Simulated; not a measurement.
# ZrO₂: does the functional matter for S of holes?

ZrO₂ (space group Pnma, No. 62), with a = 7.645 Å, b = 3.425 Å and c = 5.394 Å. The same cell, computed in the unnamed code with PBEsol and r²SCAN; rigid bands, constant relaxation time.

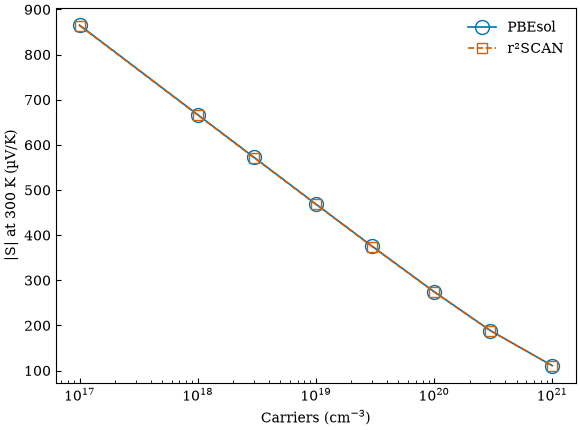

```
functional  gap (eV)  |S| at 10²⁰ cm⁻³ (µV/K)
    PBEsol      4.15                      275
    r²SCAN      4.74                      274
```

The gap ranges from 4.15 to 4.74 eV, but |S| of holes at 10²⁰ cm⁻³ differs by less than 1 µV/K: with one kind of carrier S depends on the shape of its own band edge, not on the gap. A crystal with so wide a gap can hardly be doped like this; the curves show what its bands alone would give. The bands have no spin–orbit coupling, which in a crystal with Zr shifts and splits the band edges somewhat. This is not the usual form of ZrO₂, which has the space group P2₁/c.

Wall times in the study that this comes from, which may hold more runs than are used here (unnamed code, ZrO2, 12 atoms, k-mesh 4×6×4, cutoff 600 eV), all on 4 threads of Arm Neoverse V1, shared host:

| run | level | dense mesh | runs | wall time |
| --- | --- | --- | --- | --- |
| SCF | PBEsol | – | 1 | 10 s |
| cell relaxation | PBEsol | – | 2 | 41 to 71 s each |
| SCF, dense-mesh levels and bands, from a saved state | PBEsol | 6×12×8 | 1 | 50 s |
| SCF and states at listed k-points, from a saved state | PBEsol | – | 3 | 20 to 55 s each |
| SCF | r2SCAN | – | 1 | 23 s |
| SCF, dense-mesh levels and bands, from a saved state | r2SCAN | 6×12×8 | 1 | 65 s |
| SCF and states at listed k-points, from a saved state | r2SCAN | – | 3 | 29 to 75 s each |

Each time is that of one step. Some steps read the files of earlier runs, which need not all be listed here.
